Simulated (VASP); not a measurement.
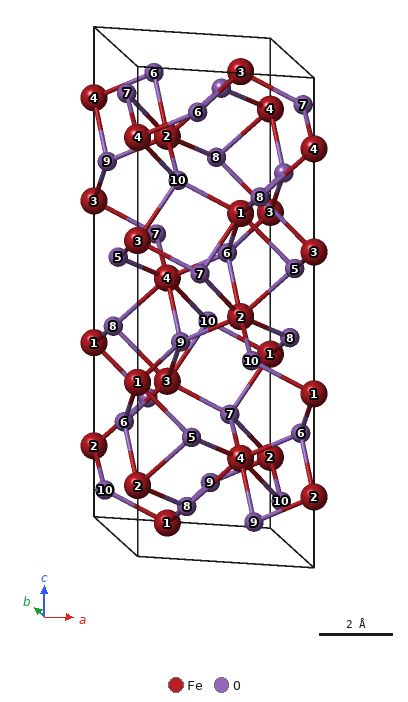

Fig. 1: The starting structure (ball-and-stick view of the cell 3 times as large as that of the calculation, set on its symmetry axes, seen slightly off an axis; atoms are numbered from 1 in the order of the input). Near neighbours in the crystal (not all of them lie inside the picture): Fe has 6 O at 1.95 to 2.12 Å; O has 4 Fe at 1.95 to 2.12 Å.

# Geometry relaxation, with input and output: Fe$_{2}$O$_{3}$ (part 1 of 6)

- system: Fe$_{2}$O$_{3}$ (R-3c, 10 atoms in the cell)
- method: Kohn-Sham DFT of a periodic cell, PBE, DFT+U, VASP PAW PBE potentials, recommended, spin-polarised (VASP 6.6.1)

The structure derives from an entry of the Crystallography Open Database.

## OSZICAR
```
N       E                     dE             d eps       ncg     rms          rms(c)
DAV:   1     0.898864072103E+03    0.89886E+03   -0.35246E+04 25608   0.224E+03
DAV:   2     0.130056953937E+03   -0.76881E+03   -0.74632E+03 25672   0.534E+02
DAV:   3    -0.735998967299E+02   -0.20366E+03   -0.19830E+03 39032   0.260E+02
DAV:   4    -0.939429857562E+02   -0.20343E+02   -0.19609E+02 34136   0.994E+01
DAV:   5    -0.947181596370E+02   -0.77517E+00   -0.77430E+00 38400   0.193E+01    0.508E+01
DAV:   6    -0.700187860005E+02    0.24699E+02   -0.59750E+01 44304   0.102E+02    0.532E+01
DAV:   7    -0.677617042545E+02    0.22571E+01   -0.39347E+01 46400   0.869E+01    0.480E+01
DAV:   8    -0.719038280676E+02   -0.41421E+01   -0.36582E+01 41448   0.104E+02    0.295E+01
DAV:   9    -0.675405251471E+02    0.43633E+01   -0.27838E+01 41440   0.123E+02    0.190E+01
DAV:  10    -0.691572223515E+02   -0.16167E+01   -0.12853E+01 39912   0.242E+01    0.121E+01
DAV:  11    -0.680020592402E+02    0.11552E+01   -0.10517E+01 40976   0.423E+01    0.227E+00
DAV:  12    -0.680804796428E+02   -0.78420E-01   -0.11063E+00 40088   0.185E+01    0.233E+00
DAV:  13    -0.680672691426E+02    0.13211E-01   -0.67946E-02 32992   0.212E+00    0.188E+00
DAV:  14    -0.680356088785E+02    0.31660E-01   -0.17951E-01 45904   0.450E+00    0.775E-01
DAV:  15    -0.680409314050E+02   -0.53225E-02   -0.61336E-02 50616   0.259E+00    0.633E-01
DAV:  16    -0.680377639255E+02    0.31675E-02   -0.14398E-02 35800   0.895E-01    0.231E-01
DAV:  17    -0.680376283683E+02    0.13556E-03   -0.39218E-03 48640   0.703E-01    0.647E-02
DAV:  18    -0.680376571261E+02   -0.28758E-04   -0.66088E-04 28768   0.164E-01    0.555E-02
DAV:  19    -0.680376539224E+02    0.32037E-05   -0.49813E-04 40832   0.405E-01    0.431E-02
DAV:  20    -0.680376468435E+02    0.70789E-05   -0.62060E-05 33968   0.866E-02    0.385E-02
DAV:  21    -0.680376361551E+02    0.10688E-04   -0.41371E-05 40712   0.740E-02    0.109E-02
DAV:  22    -0.680376361400E+02    0.15093E-07   -0.17995E-05 49552   0.527E-02    0.808E-03
DAV:  23    -0.680376359007E+02    0.23927E-06   -0.17745E-06 14544   0.183E-02
   1 F= -.68037636E+02 E0= -.68037636E+02  d E =-.680376E+02  mag=     0.0000
       N       E                     dE             d eps       ncg     rms          rms(c)
DAV:   1    -0.689128186205E+02   -0.87518E+00   -0.26797E+01 30432   0.544E+01    0.787E+00
DAV:   2    -0.684109675180E+02    0.50185E+00   -0.12522E+00 29296   0.103E+01    0.628E+00
DAV:   3    -0.681685363078E+02    0.24243E+00   -0.40671E-01 35616   0.474E+00    0.431E+00
DAV:   4    -0.680674169680E+02    0.10112E+00   -0.33278E-01 35248   0.696E+00    0.318E+00
DAV:   5    -0.680627202526E+02    0.46967E-02   -0.34160E-02 31136   0.132E+00    0.180E+00
DAV:   6    -0.680587022680E+02    0.40180E-02   -0.33679E-02 39616   0.300E+00    0.718E-01
DAV:   7    -0.680579719749E+02    0.73029E-03   -0.75102E-03 37712   0.165E+00    0.122E-01
DAV:   8    -0.680580280603E+02   -0.56085E-04   -0.15562E-03 37440   0.268E-01    0.729E-02
DAV:   9    -0.680580502392E+02   -0.22179E-04   -0.15424E-04 28112   0.807E-02    0.522E-02
DAV:  10    -0.680580908997E+02   -0.40660E-04   -0.61879E-05 31920   0.504E-02    0.391E-02
DAV:  11    -0.680580836430E+02    0.72567E-05   -0.38636E-05 32064   0.417E-02    0.740E-03
DAV:  12    -0.680580833685E+02    0.27449E-06   -0.33574E-06 21792   0.175E-02
   2 F= -.68058083E+02 E0= -.68058083E+02  d E =-.204475E-01  mag=     0.0000
       N       E                     dE             d eps       ncg     rms          rms(c)
DAV:   1    -0.682545597278E+02   -0.19648E+00   -0.50955E+00 30656   0.229E+01    0.347E+00
DAV:   2    -0.681543630043E+02    0.10020E+00   -0.23285E-01 29520   0.415E+00    0.263E+00
DAV:   3    -0.681037405426E+02    0.50622E-01   -0.10102E-01 36640   0.255E+00    0.174E+00
DAV:   4    -0.680887227157E+02    0.15018E-01   -0.50352E-02 35824   0.301E+00    0.132E+00
DAV:   5    -0.680880400079E+02    0.68271E-03   -0.61040E-03 29408   0.573E-01    0.792E-01
DAV:   6    -0.680872738075E+02    0.76620E-03   -0.61718E-03 39744   0.126E+00    0.279E-01
DAV:   7    -0.680870875877E+02    0.18622E-03   -0.14723E-03 39200   0.671E-01    0.512E-02
DAV:   8    -0.680871054436E+02   -0.17856E-04   -0.27292E-04 34208   0.113E-01    0.272E-02
DAV:   9    -0.680871090802E+02   -0.36367E-05   -0.27175E-05 29136   0.385E-02    0.256E-02
DAV:  10    -0.680871167348E+02   -0.76546E-05   -0.13525E-05 34416   0.265E-02    0.162E-02
DAV:  11    -0.680871150471E+02    0.16877E-05   -0.11419E-05 28288   0.213E-02    0.613E-03
DAV:  12    -0.680871151162E+02   -0.69129E-07   -0.52881E-07 12896   0.796E-03
   3 F= -.68087115E+02 E0= -.68087115E+02  d E =-.494792E-01  mag=     0.0000
       N       E                     dE             d eps       ncg     rms          rms(c)
DAV:   1    -0.680872116580E+02   -0.96611E-04   -0.33968E-03 30640   0.599E-01    0.896E-02
DAV:   2    -0.680871464717E+02    0.65186E-04   -0.15519E-04 29056   0.108E-01    0.676E-02
DAV:   3    -0.680871136481E+02    0.32824E-04   -0.67273E-05 35968   0.632E-02    0.445E-02
DAV:   4    -0.680871041363E+02    0.95118E-05   -0.32909E-05 35584   0.768E-02    0.341E-02
DAV:   5    -0.680871038942E+02    0.24206E-06   -0.37461E-06 20016   0.146E-02
   4 F= -.68087104E+02 E0= -.68087104E+02  d E =-.494680E-01  mag=    -0.0000
       N       E                     dE             d eps       ncg     rms          rms(c)
DAV:   1    -0.680849490542E+02    0.21551E-02   -0.44731E-01 25600   0.396E+00    0.436E-01
DAV:   2    -0.680886416206E+02   -0.36926E-02   -0.13478E-02 32112   0.972E-01    0.182E-01
DAV:   3    -0.680887310098E+02   -0.89389E-04   -0.38234E-04 34864   0.205E-01    0.109E-01
DAV:   4    -0.680887095143E+02    0.21496E-04   -0.33505E-05 36064   0.468E-02    0.797E-02
DAV:   5    -0.680886751753E+02    0.34339E-04   -0.59743E-05 33968   0.617E-02    0.362E-02
DAV:   6    -0.680886766020E+02   -0.14267E-05   -0.30420E-05 40096   0.378E-02    0.145E-02
DAV:   7    -0.680886765341E+02    0.67936E-07   -0.15010E-06 17120   0.107E-02
   5 F= -.68088677E+02 E0= -.68088677E+02  d E =-.157264E-02  mag=    -0.0000
       N       E                     dE             d eps       ncg     rms          rms(c)
DAV:   1    -0.680872987966E+02    0.13778E-02   -0.21558E-01 25600   0.275E+00    0.303E-01
DAV:   2    -0.680890747968E+02   -0.17760E-02   -0.65155E-03 32576   0.677E-01    0.129E-01
DAV:   3    -0.680891187636E+02   -0.43967E-04   -0.18426E-04 34224   0.139E-01    0.763E-02
DAV:   4    -0.680891090626E+02    0.97010E-05   -0.15956E-05 32672   0.325E-02    0.560E-02
DAV:   5    -0.680890936827E+02    0.15380E-04   -0.29557E-05 36336   0.461E-02    0.250E-02
DAV:   6    -0.680890945020E+02   -0.81936E-06   -0.13474E-05 34912   0.276E-02    0.109E-02
DAV:   7    -0.680890945874E+02   -0.85372E-07   -0.90670E-07 14304   0.936E-03
   6 F= -.68089095E+02 E0= -.68089095E+02  d E =-.199069E-02  mag=     0.0000
       N       E                     dE             d eps       ncg     rms          rms(c)
DAV:   1    -0.680890097459E+02    0.84756E-04   -0.12299E-02 25600   0.657E-01    0.728E-02
DAV:   2    -0.680891115438E+02   -0.10180E-03   -0.37633E-04 32224   0.162E-01    0.315E-02
DAV:   3    -0.680891142449E+02   -0.27011E-05   -0.10722E-05 29632   0.333E-02    0.189E-02
DAV:   4    -0.680891137830E+02    0.46190E-06   -0.84453E-07 15392   0.866E-03
   7 F= -.68089114E+02 E0= -.68089114E+02  d E =-.200989E-02  mag=     0.0000
       N       E                     dE             d eps       ncg     rms          rms(c)
DAV:   1    -0.680891024715E+02    0.11773E-04   -0.12131E-03 25600   0.205E-01    0.245E-02
DAV:   2    -0.680891124030E+02   -0.99315E-05   -0.32446E-05 31584   0.481E-02    0.123E-02
DAV:   3    -0.680891126850E+02   -0.28202E-06   -0.85197E-07 15024   0.110E-02
   8 F= -.68089113E+02 E0= -.68089113E+02  d E =-.200879E-02  mag=     0.0000
       N       E                     dE             d eps       ncg     rms          rms(c)
DAV:   1    -0.680894009527E+02   -0.28855E-03   -0.24370E-02 26640   0.131E+00    0.220E-01
DAV:   2    -0.680893556760E+02    0.45277E-04   -0.11978E-03 28704   0.357E-01    0.180E-01
DAV:   3    -0.680892770957E+02    0.78580E-04   -0.11470E-04 34160   0.629E-02    0.126E-01
DAV:   4    -0.680891877233E+02    0.89372E-04   -0.19821E-04 35536   0.165E-01    0.876E-02
DAV:   5    -0.680891773805E+02    0.10343E-04   -0.53125E-05 37584   0.642E-02    0.479E-02
DAV:   6    -0.680891732426E+02    0.41380E-05   -0.18689E-05 30064   0.850E-02    0.233E-02
DAV:   7    -0.680891736798E+02   -0.43725E-06   -0.43570E-06 23168   0.265E-02
   9 F= -.68089174E+02 E0= -.68089174E+02  d E =-.609948E-04  mag=     0.0000
```

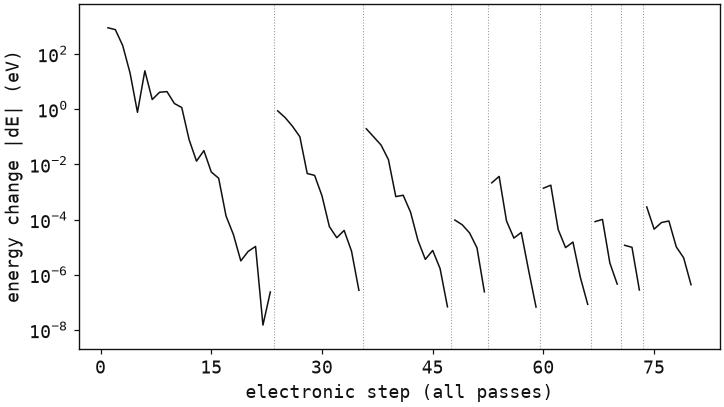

Fig. 2: Convergence of the self-consistent field: energy change |dE| against the electronic step. Each stretch between dotted lines is the SCF of one geometry step of a relaxation. The 9 ionic steps take 3 to 23 electronic steps each. The density is held fixed in the first few steps, and dE rises again when its update begins.

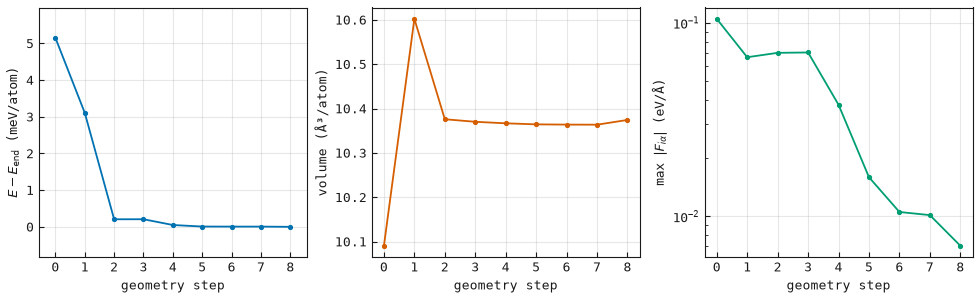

Fig. 3: Progress of the relaxation, step by step (steps are counted from 0).

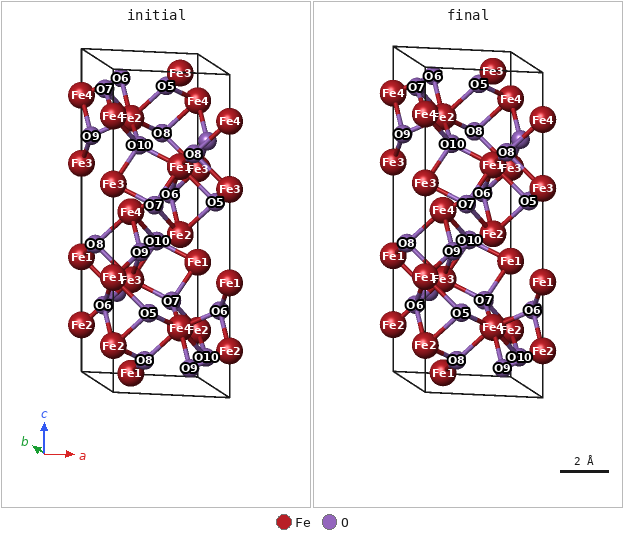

Fig. 4: Before (left) and after (right) the relaxation, at one scale (ball-and-stick view of the cell 3 times as large as that of the calculation, set on its symmetry axes, seen slightly off an axis). After 8 geometry steps the energy has fallen by 5.2 meV per atom. The largest force component goes from 0.11 to 0.0071 eV/Å. The largest moves relative to the cell, 0.009 Å, are those of Fe1, Fe2, Fe3 and Fe4. By element the largest moves are Fe 0.009 Å, O 0.008 Å. Cell: a = b 5.038 → 5.093 Å (+1.1 %), c 13.772 → 13.857 Å (+0.6 %). Volume +2.8 %. Among the contacts that change: Fe1–O5 2.116 → 2.146 Å, Fe1–O10 1.946 → 1.957 Å. The space group stays R-3c (No. 167). (Atoms are counted from 1 in the order of the input.)

## Parts of OUTCAR
```
PREC = Accurate
   ENCUT = 600
   EDIFF = 1E-6
   ISMEAR = 0
   LREAL = False
   LASPH = True
   NELM = 150
   ISIF = 3
   ISPIN = 2
   LORBIT = 11
   GGA = PE
   IBRION = 2
   NSW = 90
   EDIFFG = -0.01
   AMIX = 0.2
   AMIX_MAG = 0.8

 ion  position               nearest neighbor table
   1  0.355  0.355  0.355-  10 1.95   8 1.95   9 1.95   5 2.12   6 2.12   7 2.12   2 2.90   3 2.97
                             3 2.97   3 2.97
   2  0.145  0.145  0.145-   9 1.95   8 1.95  10 1.95   5 2.12   7 2.12   6 2.12   1 2.90   4 2.97
                             4 2.97   4 2.97
   3  0.645  0.645  0.645-   7 1.95   5 1.95   6 1.95   8 2.12   9 2.12  10 2.12   4 2.90   1 2.97
                             1 2.97   1 2.97
   4  0.855  0.855  0.855-   6 1.95   5 1.95   7 1.95   8 2.12  10 2.12   9 2.12   3 2.90   2 2.97
                             2 2.97   2 2.97
   5  0.556  0.944  0.250-   3 1.95   4 1.95   1 2.12   2 2.12
   6  0.250  0.556  0.944-   4 1.95   3 1.95   1 2.12   2 2.12
   7  0.944  0.250  0.556-   3 1.95   4 1.95   2 2.12   1 2.12
   8  0.444  0.056  0.750-   1 1.95   2 1.95   3 2.12   4 2.12
   9  0.750  0.444  0.056-   2 1.95   1 1.95   3 2.12   4 2.12
  10  0.056  0.750  0.444-   1 1.95   2 1.95   4 2.12   3 2.12

  LATTYP: Found a trigonal (rhomboedric) cell.
 ALAT       =     5.4345838676
 COS(alpha) =     0.5703114898

  Lattice vectors:

 A1 = (   2.5190000000,   1.4543453300,   4.5906666700)
 A2 = (  -2.5190000000,   1.4543453300,   4.5906666700)
 A3 = (   0.0000000000,  -2.9086906600,   4.5906666700)

Analysis of symmetry for initial positions (statically):
=====================================================================
 Subroutine PRICEL returns:
 Original cell was already a primitive cell.

 Routine SETGRP: Setting up the symmetry group for a
 trigonal (rhombohedral) supercell.

 Subroutine GETGRP returns: Found 12 space group operations
 (whereof  6 operations were pure point group operations)
 out of a pool of 12 trial point group operations.

The static configuration has the point symmetry S_6 .
 The point group associated with its full space group is D_3d.

Analysis of symmetry for dynamics (positions and initial velocities):
=====================================================================
 Subroutine PRICEL returns:
 Original cell was already a primitive cell.

 Routine SETGRP: Setting up the symmetry group for a
 trigonal (rhombohedral) supercell.

 Subroutine GETGRP returns: Found 12 space group operations
 (whereof  6 operations were pure point group operations)
 out of a pool of 12 trial point group operations.

The dynamic configuration has the point symmetry S_6 .
 The point group associated with its full space group is D_3d.

Analysis of structural, dynamic, and magnetic symmetry:
=====================================================================
 Subroutine PRICEL returns:
 Original cell was already a primitive cell.

 Routine SETGRP: Setting up the symmetry group for a
 trigonal (rhombohedral) supercell.

 Subroutine GETGRP returns: Found 12 space group operations
 (whereof  6 operations were pure point group operations)
 out of a pool of 12 trial point group operations.

The overall configuration has the point symmetry S_6 .
 The point group associated with its full space group is D_3d.

 Subroutine INISYM returns: Found 12 space group operations
 (whereof  6 operations are pure point group operations),
 and found     1 'primitive' translations

----------------------------------------------------------------------------------------

                                     Primitive cell

  volume of cell :     100.9073

  direct lattice vectors                    reciprocal lattice vectors
     2.519000000  1.454345330  4.590666670     0.198491465  0.114599101  0.072611095
    -2.519000000  1.454345330  4.590666670    -0.198491465  0.114599101  0.072611095
     0.000000000 -2.908690660  4.590666670     0.000000000 -0.229198201  0.072611095

  length of vectors
     5.434583868  5.434583868  5.434583869     0.240425012  0.240425012  0.240425012

  position of ions in fractional coordinates (direct lattice)
     0.355300000  0.355300000  0.355300000
     0.144700000  0.144700000  0.144700000
     0.644700000  0.644700000  0.644700000
     0.855300000  0.855300000  0.855300000
     0.555900000  0.944100000  0.250000000
     0.250000000  0.555900000  0.944100000
     0.944100000  0.250000000  0.555900000
     0.444100000  0.055900000  0.750000000
     0.750000000  0.444100000  0.055900000
     0.055900000  0.750000000  0.444100000

  ion indices of the primitive-cell ions
   primitive index   ion index
                 1           1
                 2           2
                 3           3
                 4           4
                 5           5
                 6           6
                 7           7
                 8           8
                 9           9
                10          10

----------------------------------------------------------------------------------------

 KPOINTS: regular mesh

Automatic generation of k-mesh.
 Grid dimensions read from file:
 generate k-points for:    9    9    7

 Generating k-lattice:

  Cartesian coordinates                     Fractional coordinates (reciprocal lattice)
     0.022054607  0.012733233  0.008067899     0.111111111  0.000000000  0.000000000
    -0.022054607  0.012733233  0.008067899     0.000000000  0.111111111  0.000000000
     0.000000000 -0.032742600  0.010373014     0.000000000  0.000000000  0.142857143

  Length of vectors
     0.026713890  0.026713890  0.034346430

  Shift w.r.t. Gamma in fractional coordinates (k-lattice)
     0.000000000  0.000000000  0.000000000
```

Timing: the PBE+U cell relaxation behind this (10 atoms in its input) needed 33 min on 4 MPI ranks of Intel Xeon 6975P-C (Granite Rapids). Command: `mpirun -np 4 vasp_std > vasp.out`. The host was shared with other jobs, which can slow a run.
